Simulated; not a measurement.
## KI (Pm-3m): heat capacity C_V against temperature, fitted and tested on a withheld row

System: KI (Pm-3m), 1 K and 1 I in the cell. Cell as run: a = 4.121, b = 4.121, c = 4.121 Å, angles 90.0, 90.0, 90.0°, 2 atoms. From the study “KI (Pm-3m): from the cell to its phonons”.

Method: DFT LDA, scalar-relativistic, plane waves, PAW; PAW set soft_1. Settings shared by all rows: cutoff 420 eV, 8×8×8 k-mesh, 4×4×4 q-mesh, fixed occupations, PAW set soft 1. Without the field, the optical modes at Γ form one degenerate level at 88 cm⁻¹. With the macroscopic field of the longitudinal modes the top of the zone-centre spectrum lies at 133 cm⁻¹, against 88 cm⁻¹ without it. Spin-orbit coupling is left out, which can matter for the heavy elements here. These are harmonic frequencies at zero temperature: anharmonic shifts, linewidths and thermal expansion are left out.

Harmonic thermodynamic functions per atom, from the density of states. Interpolated from a 4×4×4 q mesh.

Results; the value marked ? is withheld:

```
temperature (K)  heat capacity C_V (J/mol-atom/K)
              0                              0.00
             50                             16.91
            100                             22.41
            200                             24.26
            300                                 ?
            400                             24.77
            500                             24.83
            600                             24.86
            700                             24.88
            800                             24.90
            900                             24.91
           1000                             24.91
```

Choose a law, fit it, and give the withheld heat capacity C_V (temperature = 300 K).

**Law.** At high temperature the harmonic heat capacity approaches 3R as C_V = 3R (1 − Θ²/20T² + b/T⁴), a parabola in 1/T², with Θ the second-moment Debye temperature. Only rows above 0.85 × 3R are used. In symbols, C_V = c0 + c1 w + c2 w², w = 10⁴/T², with heat capacity C_V in J/mol-atom/K.

**Fit.** Least squares on 9 rows gives c0 = 24.9404, c1 = -2.7833 and c2 = 0.25284.

```
temperature (K)         w  computed     fit  computed − fit
            100         1     22.41  22.410           0.000
            200      0.25     24.26  24.260           0.000
            400    0.0625     24.77  24.767           0.003
            500      0.04     24.83  24.829           0.001
            600  0.027778     24.86  24.863          -0.003
            700  0.020408     24.88  24.884          -0.004
            800  0.015625     24.90  24.897           0.003
            900  0.012346     24.91  24.906           0.004
           1000      0.01     24.91  24.913          -0.003
```

The intercept, 24.94, stands against 3R = 24.94 J/(mol K). From the linear term, Θ = √(−20 × 10⁴ c1 / c0) = 149 K.

**Prediction.** At temperature = 300 K, w = 0.11111, so the law predicts 24.634 J/mol-atom/K. The computed value is 24.64 J/mol-atom/K, within one unit of its last digit of the prediction. The row lies between fitted rows, so this is an interpolation. The miss is of the size of the rounding of the printed values.

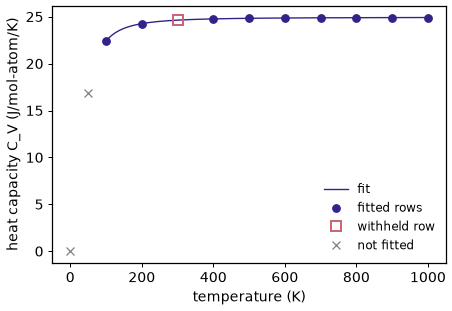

The rows, the fitted law and the withheld row.

The run (DFPT phonons, LDA, KI, 2 atoms, k-mesh 8×8×8, cutoff 420 eV, q-mesh 4×4×4) took 2.7 min on 4 threads of Arm Neoverse V1, shared host.

[Logs are printed without paths, hosts, clocks, repeated set-up lines and the standing remarks that a program may print on its own settings, such as how far it seeks lower states.]

[Hosts, paths, dates, database ids (printed as entryN), source tags and the programs' standing remarks are cut or masked in the printed files.]
